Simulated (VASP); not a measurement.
# Quasi-harmonic expansion of Cu (Copper), part 3 of 6

Wanted: volume, bulk modulus and heat capacity of Cu (Copper) against temperature. The start is a cell from a database of measured crystal structures.

VASP 6.6.1; PBEsol; plane waves and PAW (Cu).

So far. Step 3 (Second relaxation): Little changed from the start: no atom moved by 0.005 Å and no cell edge by 0.1 %. Step 4 (Static energy at fixed volume, volume scale 1): Little changed from the start: no atom moved by 0.005 Å and no cell edge by 0.1 %.

### 5. Force constants in the supercell, volume scale 1 (continued)

From OUTCAR (step 5):

```text
   k-points           NKPTS =      8   k-points in BZ     NKDIM =      8   number of bands    NBANDS=    422

   ENCUT  =  400.0 eV  29.40 Ry    5.42 a.u.  16.44 16.44 16.44*2*pi/ulx,y,z

   NELECT =     704.0000    total number of electrons

 E-fermi :   7.8954

 k-point     1 :       0.0000    0.0000    0.0000
  band No.  band energies     occupation
    ...
    347       7.6482      2.04170
    348       7.6484      2.04185
    349       7.6492      2.04230
    350       7.6492      2.04230
    351       7.6493      2.04237
    352       8.8960     -0.00000
    353       8.8975     -0.00000
    354       8.8975     -0.00000
    355       8.8997     -0.00000
    356       8.9002     -0.00000
    ...

 POSITION                                       TOTAL-FORCE (eV/Angst)
 -----------------------------------------------------------------------------------
     -0.01500      0.00000      0.00000         0.115433     -0.000000      0.000000
      1.78201      1.78201      0.00000        -0.014141     -0.015743      0.000000
      3.56403      3.56403      0.00000        -0.000107     -0.000312      0.000000
      5.34604      5.34604      0.00000        -0.014821     -0.016690      0.000000
      1.78201      0.00000      1.78201        -0.014141     -0.000000     -0.015743
      3.56403      1.78201      1.78201        -0.000552     -0.000270     -0.000270
      5.34604      3.56403      1.78201        -0.000182     -0.000293      0.000169
      7.12805      5.34604      1.78201         0.001734      0.000043     -0.000043
      3.56403      0.00000      3.56403        -0.000107     -0.000000     -0.000312
      5.34604      1.78201      3.56403        -0.000182      0.000169     -0.000293
      7.12805      3.56403      3.56403         0.000090     -0.000000      0.000000
      8.91006      5.34604      3.56403        -0.000177      0.000170     -0.000254
      5.34604      0.00000      5.34604        -0.014821     -0.000000     -0.016690
      7.12805      1.78201      5.34604         0.001734     -0.000043      0.000043
      8.91006      3.56403      5.34604        -0.000177     -0.000254      0.000170
     10.69208      5.34604      5.34604        -0.000580     -0.000276     -0.000276
      0.00000      1.78201      1.78201         0.001734     -0.000043     -0.000043
      1.78201      3.56403      1.78201        -0.000177     -0.000254     -0.000170
      3.56403      5.34604      1.78201        -0.000580     -0.000276      0.000276
      5.34604      7.12805      1.78201        -0.014821     -0.000000      0.016690
      1.78201      1.78201      3.56403        -0.000177     -0.000170     -0.000254
      3.56403      3.56403      3.56403         0.000242     -0.000000      0.000000
      5.34604      5.34604      3.56403        -0.000182     -0.000169      0.000293
      7.12805      7.12805      3.56403         0.000351     -0.000000      0.000019
[...]
-----------------------------------------------------------------------------------
    total drift:                                0.000117      0.000000      0.000000

  FREE ENERGIE OF THE ION-ELECTRON SYSTEM (eV)
  ---------------------------------------------------
  free  energy   TOTEN  =      -275.8045562952 eV

  energy  without entropy=     -275.8071855149  energy(sigma->0) =     -275.80543270

 Eigenvectors and eigenvalues of the dynamical matrix
 ----------------------------------------------------

   1 f  =    7.906357 THz    49.677106 2PiTHz  263.727681 cm-1    32.698050 meV
             X         Y         Z           dx          dy          dz
      0.000000  0.000000  0.000000     0.132534   -0.004423   -0.027117
      1.782013  1.782013  0.000000     0.004423   -0.132534    0.050132
      3.564025  3.564025  0.000000     0.132534   -0.004423   -0.027117
      5.346038  5.346038  0.000000     0.004423   -0.132534    0.050132
      1.782013  0.000000  1.782013     0.027117    0.050132   -0.132534
      3.564025  1.782013  1.782013    -0.050132   -0.027117   -0.004423
      5.346038  3.564025  1.782013     0.027117    0.050132   -0.132534
      7.128051  5.346038  1.782013    -0.050132   -0.027117   -0.004423
      3.564025  0.000000  3.564025     0.132534   -0.004423   -0.027117
      5.346038  1.782013  3.564025     0.004423   -0.132534    0.050132
      7.128051  3.564025  3.564025     0.132534   -0.004423   -0.027117
      8.910064  5.346038  3.564025     0.004423   -0.132534    0.050132
      5.346038  0.000000  5.346038     0.027117    0.050132   -0.132534
      7.128051  1.782013  5.346038    -0.050132   -0.027117   -0.004423
      8.910064  3.564025  5.346038     0.027117    0.050132   -0.132534
     10.692076  5.346038  5.346038    -0.050132   -0.027117   -0.004423
      0.000000  1.782013  1.782013     0.050132    0.027117    0.004423
      1.782013  3.564025  1.782013    -0.027117   -0.050132    0.132534
      3.564025  5.346038  1.782013     0.050132    0.027117    0.004423
      5.346038  7.128051  1.782013    -0.027117   -0.050132    0.132534
      1.782013  1.782013  3.564025    -0.004423    0.132534   -0.050132
      3.564025  3.564025  3.564025    -0.132534    0.004423    0.027117
      5.346038  5.346038  3.564025    -0.004423    0.132534   -0.050132
      7.128051  7.128051  3.564025    -0.132534    0.004423    0.027117
[...]
8.910064  8.910064 10.692076    -0.004423    0.132534   -0.050132
     10.692076 10.692076 10.692076    -0.132534    0.004423    0.027117

   2 f  =    7.906357 THz    49.677106 2PiTHz  263.727681 cm-1    32.698050 meV
             X         Y         Z           dx          dy          dz
      0.000000  0.000000  0.000000    -0.023716    0.001784   -0.141695
      1.782013  1.782013  0.000000    -0.001784    0.023716   -0.013789
      3.564025  3.564025  0.000000    -0.023716    0.001784   -0.141695
      5.346038  5.346038  0.000000    -0.001784    0.023716   -0.013789
      1.782013  0.000000  1.782013     0.141695   -0.013789    0.023716
      3.564025  1.782013  1.782013     0.013789   -0.141695    0.001784
      5.346038  3.564025  1.782013     0.141695   -0.013789    0.023716
      7.128051  5.346038  1.782013     0.013789   -0.141695    0.001784
      3.564025  0.000000  3.564025    -0.023716    0.001784   -0.141695
      5.346038  1.782013  3.564025    -0.001784    0.023716   -0.013789
      7.128051  3.564025  3.564025    -0.023716    0.001784   -0.141695
      8.910064  5.346038  3.564025    -0.001784    0.023716   -0.013789
      5.346038  0.000000  5.346038     0.141695   -0.013789    0.023716
      7.128051  1.782013  5.346038     0.013789   -0.141695    0.001784
      8.910064  3.564025  5.346038     0.141695   -0.013789    0.023716
     10.692076  5.346038  5.346038     0.013789   -0.141695    0.001784
      0.000000  1.782013  1.782013    -0.013789    0.141695   -0.001784
      1.782013  3.564025  1.782013    -0.141695    0.013789   -0.023716
      3.564025  5.346038  1.782013    -0.013789    0.141695   -0.001784
      5.346038  7.128051  1.782013    -0.141695    0.013789   -0.023716
      1.782013  1.782013  3.564025     0.001784   -0.023716    0.013789
      3.564025  3.564025  3.564025     0.023716   -0.001784    0.141695
      5.346038  5.346038  3.564025     0.001784   -0.023716    0.013789
      7.128051  7.128051  3.564025     0.023716   -0.001784    0.141695
[...]
8.910064  8.910064 10.692076    -0.003761    0.002300   -0.124922
     10.692076 10.692076 10.692076    -0.003761    0.002300   -0.124922

 ELASTIC MODULI CONTR FROM IONIC RELAXATION (kBar)
 Direction    XX          YY          ZZ          XY          YZ          ZX
 --------------------------------------------------------------------------------
 XX           0.0000      0.0000      0.0000      0.0000      0.0000      0.0000
 YY           0.0000      0.0000      0.0000      0.0000      0.0000      0.0000
 ZZ           0.0000      0.0000      0.0000      0.0000      0.0000      0.0000
 XY           0.0000      0.0000      0.0000      0.0000      0.0000      0.0000
 YZ           0.0000      0.0000      0.0000      0.0000      0.0000      0.0000
 ZX           0.0000      0.0000      0.0000      0.0000      0.0000      0.0000
 --------------------------------------------------------------------------------

[... 1 part as in an earlier step ...]

[... 13 further parts left out ...]
```

The last energy, forces, stress and levels in OUTCAR belong to the last displaced cell, not to the cell of POSCAR.

Numbers from this step:

```yaml
electrons: 704
bands: 422
irreducible_k_points: 8
lowest_frequency: 5.989 cm⁻¹
highest_frequency: 263.6 cm⁻¹
zero_point_energy: 32.39 meV/atom
free_energy_300: -15.57 meV/atom
```

Vibrational free energy against temperature:

```tsv
temperature (K)	vibrational free energy (meV/atom)
0	32.4
80	30.9
200	12.6
280	-9.21
400	-51.9
480	-85.6
560	-123
680	-184
760	-227
840	-273
960	-346
1040	-396
1160	-475
1240	-529
```

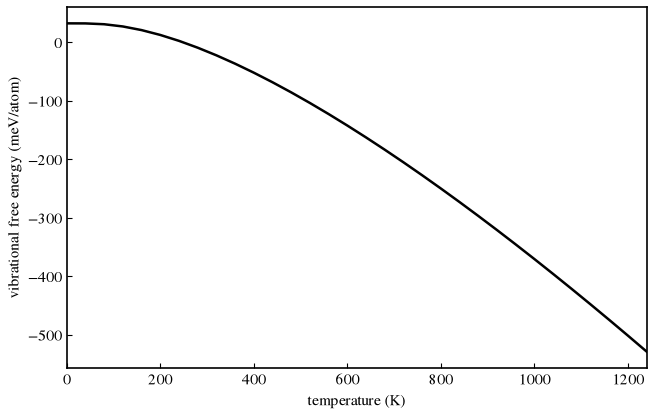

Vibrational free energy against temperature.

### 6. Static energy at fixed volume, volume scale 1.02

System of this step: Cu (Copper). Symmetry: Fm-3m, No. 225, cubic system. The conventional cell has a = 3.588 Å, b = 3.588 Å, c = 3.588 Å, α = 90.00°, β = 90.00°, γ = 90.00°. Cu has 12 Cu at 2.54 Å nearest.

The input, INCAR:

```
SYSTEM = Cu
PREC = Accurate
ENCUT = 400
EDIFF = 1E-08
NELM = 100
ISMEAR = 1
SIGMA = 0.15
LREAL = .FALSE.
ALGO = Normal
GGA = PS
NBANDS = 11
LASPH = .TRUE.
LORBIT = 11
LWAVE = .FALSE.
LCHARG = .FALSE.
KPAR = 16
IBRION = 2
NSW = 30
ISIF = 4
EDIFFG = -0.002
```

The input, POSCAR:

```
Cu
1.0
    0.0000000000      1.7938144835      1.7938144835
    1.7938144835      0.0000000000      1.7938144835
    1.7938144835      1.7938144835      0.0000000000
Cu
1
Direct
    0.0000000000      0.0000000000      0.0000000000
```

The input, KPOINTS:

```
Automatic mesh
0
Gamma
16 16 16
0 0 0
```

The projector-augmented-wave data sets are Cu (PBE family, release 64).

Started as:

```bash
$ mpirun -np 16 vasp_std
```

The program printed:

```text
[... set-up lines as in an earlier step ...]
 entering main loop
       N       E                     dE             d eps       ncg     rms          rms(c)
DAV:   1     0.344005641619E+02    0.34401E+02   -0.46460E+03  3537   0.139E+03
DAV:   2    -0.460492304308E+01   -0.39005E+02   -0.36298E+02  3253   0.182E+02
DAV:   3    -0.539113061660E+01   -0.78621E+00   -0.78325E+00  3643   0.330E+01
DAV:   4    -0.539590773042E+01   -0.47771E-02   -0.47766E-02  3586   0.219E+00
[...]
DAV:  12    -0.430782126419E+01    0.12376E-07   -0.12454E-08  2438   0.197E-03    0.784E-05
DAV:  13    -0.430782129397E+01   -0.29784E-07   -0.14967E-09  1985   0.465E-04    0.678E-06
DAV:  14    -0.430782129628E+01   -0.23072E-08   -0.18984E-10  1796   0.188E-04
   1 F= -.43078213E+01 E0= -.43078270E+01  d E =-.430782E+01
[...]
reached required accuracy - stopping structural energy minimisation
```

Elapsed: 2 s, on 16 MPI ranks of AMD EPYC 9R45, shared host; peak memory 1.6 GiB; 23 s of CPU time.

Parts of OUTCAR (step 6):

```text
  Total       -0.2318679     -0.2318679     -0.2318679     -0.0000000     -0.0000000      0.0000000
  in kB      -32.1801910    -32.1801910    -32.1801910     -0.0000000     -0.0000000      0.0000000
  external PRESSURE =     -32.1801910 kB  Pullay stress =       0.0000000 kB

 POSITION                                       TOTAL-FORCE (eV/Angst)
 -----------------------------------------------------------------------------------
      0.00000      0.00000      0.00000        -0.000000     -0.000000     -0.000000
 -----------------------------------------------------------------------------------
    total drift:                                0.000000     -0.000000      0.000000

  FREE ENERGIE OF THE ION-ELECTRON SYSTEM (eV)
  ---------------------------------------------------
  free  energy   TOTEN  =        -4.3078212963 eV

  energy  without entropy=       -4.3078382986  energy(sigma->0) =       -4.30782696

[... 2 parts as in an earlier step ...]

[... 2 further parts left out ...]
[key lines of the parts left out:]
E-fermi :   7.6366
```

Little changed from the start: no atom moved by 0.005 Å and no cell edge by 0.1 %.

### 7. Force constants in the supercell, volume scale 1.02

System of this step: Cu (Copper). The cell holds 64 atoms: 64 Cu. Its edges and angles: a = 10.147 Å, b = 10.147 Å, c = 10.147 Å, α = 60.0°, β = 60.0°, γ = 60.0°. It derives from Cu (Copper), repeated 4×4×4.

The input, INCAR:

```
SYSTEM = Cu
PREC = Accurate
ENCUT = 400
EDIFF = 1E-07
NELM = 100
ISMEAR = 1
SIGMA = 0.15
LREAL = Auto
ALGO = Normal
GGA = PS
LASPH = .TRUE.
LWAVE = .FALSE.
LCHARG = .FALSE.
KPAR = 16
IBRION = 6
NSW = 1
NFREE = 2
POTIM = 0.015
ISIF = 0
ADDGRID = .TRUE.
```

The input, POSCAR:

```
Cu
1.0
    0.0000000000      7.1752579340      7.1752579340
    7.1752579340      0.0000000000      7.1752579340
    7.1752579340      7.1752579340      0.0000000000
Cu
64
Direct
    0.0000000000      0.0000000000      0.0000000000
    0.0000000000      0.0000000000      0.2500000000
    0.0000000000      0.0000000000      0.5000000000
    0.0000000000      0.0000000000      0.7500000000
    0.0000000000      0.2500000000      0.0000000000
    0.0000000000      0.2500000000      0.2500000000
    0.0000000000      0.2500000000      0.5000000000
    0.0000000000      0.2500000000      0.7500000000
    0.0000000000      0.5000000000      0.0000000000
    0.0000000000      0.5000000000      0.2500000000
    0.0000000000      0.5000000000      0.5000000000
    0.0000000000      0.5000000000      0.7500000000
    0.0000000000      0.7500000000      0.0000000000
    0.0000000000      0.7500000000      0.2500000000
    0.0000000000      0.7500000000      0.5000000000
    0.0000000000      0.7500000000      0.7500000000
    0.2500000000      0.0000000000      0.0000000000
    0.2500000000      0.0000000000      0.2500000000
    0.2500000000      0.0000000000      0.5000000000
    0.2500000000      0.0000000000      0.7500000000
    0.2500000000      0.2500000000      0.0000000000
    0.2500000000      0.2500000000      0.2500000000
    0.2500000000      0.2500000000      0.5000000000
    0.2500000000      0.2500000000      0.7500000000
    0.2500000000      0.5000000000      0.0000000000
    0.2500000000      0.5000000000      0.2500000000
    0.2500000000      0.5000000000      0.5000000000
    0.2500000000      0.5000000000      0.7500000000
    0.2500000000      0.7500000000      0.0000000000
    0.2500000000      0.7500000000      0.2500000000
    0.2500000000      0.7500000000      0.5000000000
    0.2500000000      0.7500000000      0.7500000000
    0.5000000000      0.0000000000      0.0000000000
    0.5000000000      0.0000000000      0.2500000000
    0.5000000000      0.0000000000      0.5000000000
    0.5000000000      0.0000000000      0.7500000000
    0.5000000000      0.2500000000      0.0000000000
    0.5000000000      0.2500000000      0.2500000000
    0.5000000000      0.2500000000      0.5000000000
    0.5000000000      0.2500000000      0.7500000000
    0.5000000000      0.5000000000      0.0000000000
    0.5000000000      0.5000000000      0.2500000000
    0.5000000000      0.5000000000      0.5000000000
    0.5000000000      0.5000000000      0.7500000000
    0.5000000000      0.7500000000      0.0000000000
    0.5000000000      0.7500000000      0.2500000000
    0.5000000000      0.7500000000      0.5000000000
    0.5000000000      0.7500000000      0.7500000000
    0.7500000000      0.0000000000      0.0000000000
    0.7500000000      0.0000000000      0.2500000000
    0.7500000000      0.0000000000      0.5000000000
    0.7500000000      0.0000000000      0.7500000000
    0.7500000000      0.2500000000      0.0000000000
    0.7500000000      0.2500000000      0.2500000000
    0.7500000000      0.2500000000      0.5000000000
    0.7500000000      0.2500000000      0.7500000000
    0.7500000000      0.5000000000      0.0000000000
    0.7500000000      0.5000000000      0.2500000000
    0.7500000000      0.5000000000      0.5000000000
    0.7500000000      0.5000000000      0.7500000000
    0.7500000000      0.7500000000      0.0000000000
    0.7500000000      0.7500000000      0.2500000000
    0.7500000000      0.7500000000      0.5000000000
    0.7500000000      0.7500000000      0.7500000000
```

The input, KPOINTS:

```
Automatic mesh
0
Gamma
4 4 4
0 0 0
```

Started as:

```bash
$ mpirun -np 16 vasp_std
```

The program printed:

```text
[... set-up lines as in an earlier step ...]
 entering main loop
       N       E                     dE             d eps       ncg     rms          rms(c)
DAV:   1     0.746982113876E+04    0.74698E+04   -0.22525E+05  6752   0.248E+03
DAV:   2     0.118844659203E+04   -0.62814E+04   -0.60761E+04  6752   0.595E+02
DAV:   3    -0.209539118844E+03   -0.13980E+04   -0.13027E+04  6752   0.289E+02
DAV:   4    -0.341732869833E+03   -0.13219E+03   -0.12250E+03  7096   0.118E+02
[...]
DAV:  14    -0.275738256779E+03    0.63710E-06   -0.21684E-07  5152   0.150E-03    0.114E-03
DAV:  15    -0.275738256412E+03    0.36732E-06   -0.86398E-08  3680   0.152E-03    0.643E-05
DAV:  16    -0.275738256380E+03    0.31650E-07   -0.15401E-08  3648   0.325E-04
   1 F= -.27573826E+03 E0= -.27573862E+03  d E =0.108667E-02
 Found     1 degrees of freedom:
 Finite differences POTIM= 0.01500 DOF=   1
[...]
N       E                     dE             d eps       ncg     rms          rms(c)
DAV:   1    -0.275735522845E+03    0.27336E-02   -0.12730E+00 11232   0.180E+00    0.723E-02
[...]
DAV:   9    -0.275737466333E+03    0.87224E-07   -0.10280E-06 14304   0.791E-03    0.117E-03
DAV:  10    -0.275737466288E+03    0.45155E-07   -0.11985E-07  6412   0.415E-03
   2 F= -.27573747E+03 E0= -.27573783E+03  d E =0.108649E-02
 Finite differences progress:
  Degree of freedom:   1/  1
  Displacement:        1/  2
  Total:               1/  2
[...]
N       E                     dE             d eps       ncg     rms          rms(c)
DAV:   1    -0.275730316951E+03    0.71494E-02   -0.44363E+00 11220   0.331E+00    0.150E-01
DAV:   2    -0.275738061951E+03   -0.77450E-02   -0.81476E-02 16680   0.101E+00    0.199E-01
DAV:   3    -0.275737886618E+03    0.17533E-03   -0.32980E-03 11682   0.541E-01    0.128E-01
DAV:   4    -0.275737716744E+03    0.16987E-03   -0.56561E-04 12248   0.152E-01    0.102E-01
[...]
DAV:   9    -0.275737466404E+03    0.57733E-06   -0.47012E-06 19120   0.160E-02    0.228E-03
DAV:  10    -0.275737466295E+03    0.10907E-06   -0.55382E-07 11594   0.782E-03    0.127E-03
DAV:  11    -0.275737466279E+03    0.16109E-07   -0.35216E-07  9486   0.652E-03
   3 F= -.27573747E+03 E0= -.27573783E+03  d E =0.108658E-02
 Finite differences progress:
  Degree of freedom:   1/  1
  Displacement:        2/  2
  Total:               2/  2
```

The job ended after 20 min (16 MPI ranks; peak memory 51 GiB).

From OUTCAR (step 7):

```text
 POSITION                                       TOTAL-FORCE (eV/Angst)
 -----------------------------------------------------------------------------------
     -0.01500      0.00000      0.00000         0.105549      0.000000     -0.000000
      1.79381      1.79381      0.00000        -0.012849     -0.014209     -0.000000
      3.58763      3.58763      0.00000        -0.000063     -0.000241     -0.000000
      5.38144      5.38144      0.00000        -0.013492     -0.015092     -0.000000
      1.79381      0.00000      1.79381        -0.012849      0.000000     -0.014209
      3.58763      1.79381      1.79381        -0.000533     -0.000274     -0.000274
      5.38144      3.58763      1.79381        -0.000182     -0.000300      0.000169
      7.17526      5.38144      1.79381         0.001471      0.000034     -0.000034
      3.58763      0.00000      3.58763        -0.000063      0.000000     -0.000241
      5.38144      1.79381      3.58763        -0.000182      0.000169     -0.000300
      7.17526      3.58763      3.58763         0.000065     -0.000000     -0.000000
      8.96907      5.38144      3.58763        -0.000173      0.000167     -0.000258
      5.38144      0.00000      5.38144        -0.013492      0.000000     -0.015092
      7.17526      1.79381      5.38144         0.001471     -0.000034      0.000034
[...]
-----------------------------------------------------------------------------------
    total drift:                               -0.000325      0.000000      0.000000

  FREE ENERGIE OF THE ION-ELECTRON SYSTEM (eV)
  ---------------------------------------------------
  free  energy   TOTEN  =      -275.7374662787 eV

  energy  without entropy=     -275.7385528565  energy(sigma->0) =     -275.73782847

[... 1 part as in an earlier step ...]

[... 2 further parts left out ...]
[key lines of the parts left out:]
E-fermi :   7.6365
```

Vibrational free energy against temperature:

```tsv
temperature (K)	vibrational free energy (meV/atom)
0	31.0
80	29.3
200	10.0
280	-12.6
400	-56.6
480	-91.2
560	-129
680	-191
760	-236
840	-283
960	-356
1040	-408
1160	-488
1240	-543
```

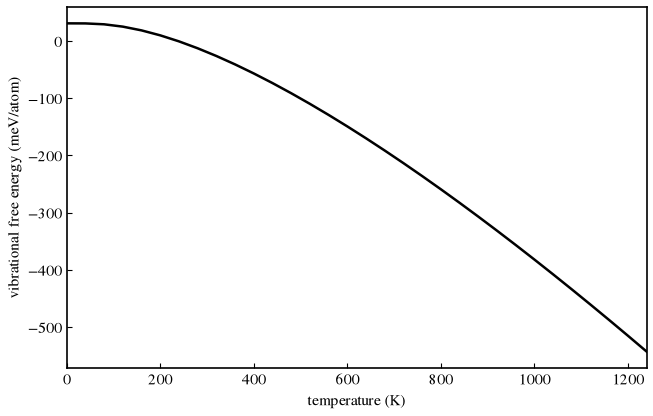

Vibrational free energy against temperature.

(Continued in part 4 of 6.)

[Lines on the potential files, build, host, timing and source positions are cut from VASP's logs without a mark.]

[Logs are printed without paths, hosts, clocks, repeated set-up lines and the standing remarks that a program may print on its own settings, such as how far it seeks lower states.]

[Hosts, paths, dates, database ids (printed as entryN), source tags and the programs' standing remarks are cut or masked in the printed files.]

[In band tables of VASP the shares of atoms and orbitals are scaled to a sum of 1 inside the atoms' spheres.]
